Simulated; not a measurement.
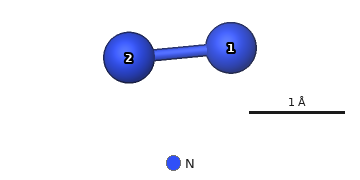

Figure 1. The structure (ball-and-stick view, seen at a tilt; atoms are numbered from 1 in the order of the input).

# Run report: N2, single-point calculation

The run: single-point calculation of N2. Method and program: RKS B97M-V/def2-TZVPPD.

The geometry comes from this level: PBE0-D4/def2-TZVP.

## Input
```yaml
crystal:
  periodic: [false, false, false]
  atoms:
    - {symbol: N, position_ang: [-0.824037, -0.825020, -3.677489]}
    - {symbol: N, position_ang: [-0.121318, 0.005306, -3.737836]}
basis:
  gaussian: {orbitals: "def2-TZVPPD.json"}
hamiltonian: {xc: {name: B97M-V}}
```

Run as:
```bash
dft run in.yaml --threads 4 --pin off --events-out ev --progress --plain --max-ram 9574MiB
```

## Log
```
Functional definition: B97M-V
  name "B97M-V"
  cite "Mardirossian & Head-Gordon, J. Chem. Phys. 142, 074111 (2015) doi:10.1063/1.4907719"
  cite "Becke, J. Chem. Phys. 107, 8554 (1997) doi:10.1063/1.475007"
  cite "Vydrov & Van Voorhis, J. Chem. Phys. 133, 244103 (2010) doi:10.1063/1.3521275"
  # Of w^i u^j: cxij and so on, Table III.
  parameter cx00 = 1.000
  parameter cx01 = 1.308
  parameter cx02 = 1.901
  parameter cx10 = 0.416
  parameter cx11 = 3.070
  parameter css00 = 1.000
  parameter css02 = -1.855
  parameter css10 = -5.668
  parameter css32 = -20.497
  parameter css42 = -20.364
  parameter cos00 = 1.000
  parameter cos01 = 1.573
  parameter cos03 = -6.298
  parameter cos10 = 2.535
  parameter cos32 = -6.427
  parameter b = 6.0
  parameter c = 0.01
  gx(w, u) = cx00 + cx01*u + cx02*u^2 + (cx10 + cx11*u)*w
  gss(w, u) = css00 + css02*u^2 + css10*w + (css32*w^3 + css42*w^4)*u^2
  gos(w, u) = cos00 + cos01*u + cos03*u^3 + cos10*w + cos32*w^3*u^2
  exchange = spin_sum(e_x_unif_s*gx(b97_w, b97_u_x))
  correlation = spin_sum(e_c_pw_mod_same_spin*gss(b97_w, b97_u_same))
      + integral(e_c_pw_mod_opposite_spin*gos(b97_w_opposite, b97_u_opposite)) + vv10(b, c)
358 factors; their error is unknown
mean field evaluation 1: about -2979.7623 eV, gradient 2.7e1 eV
mean field evaluation 2: about -2980.2989 eV, gradient 2.0e1 eV
mean field evaluation 4: about -2981.1318 eV, gradient 6.9e-2 eV
mean field evaluation 8: about -2981.1277 eV, gradient 3.4e-4 eV
mean field -2981.12766931 eV, -109.5544211661 hartree, gradient 1.1e-6 eV, S^2 0.000000; 0 other end points of the search recorded, 0 dependent functions left out
reference -2981.12770413 eV, -109.5544224458 hartree; 7, 7 occupied and 67, 67 virtual orbitals, 358 factors
Total energy: -2981.12770413 eV, -109.5544224458 hartree
```

## Summary

```tsv
quantity	value
outcome	converged
total energy	−2981.1277 eV
SCF solution under orbital rotations	stable
hardware	4 threads of Arm Neoverse V1, 23 GiB of memory available, shared host
peak memory	0.49 GiB
```

The B97M-V/def2-TZVPPD run behind this (2 atoms in its input) needed 0.5 s (wall time) on 4 threads of Arm Neoverse V1. The machine was shared, so the time is rough. The program was a development build.
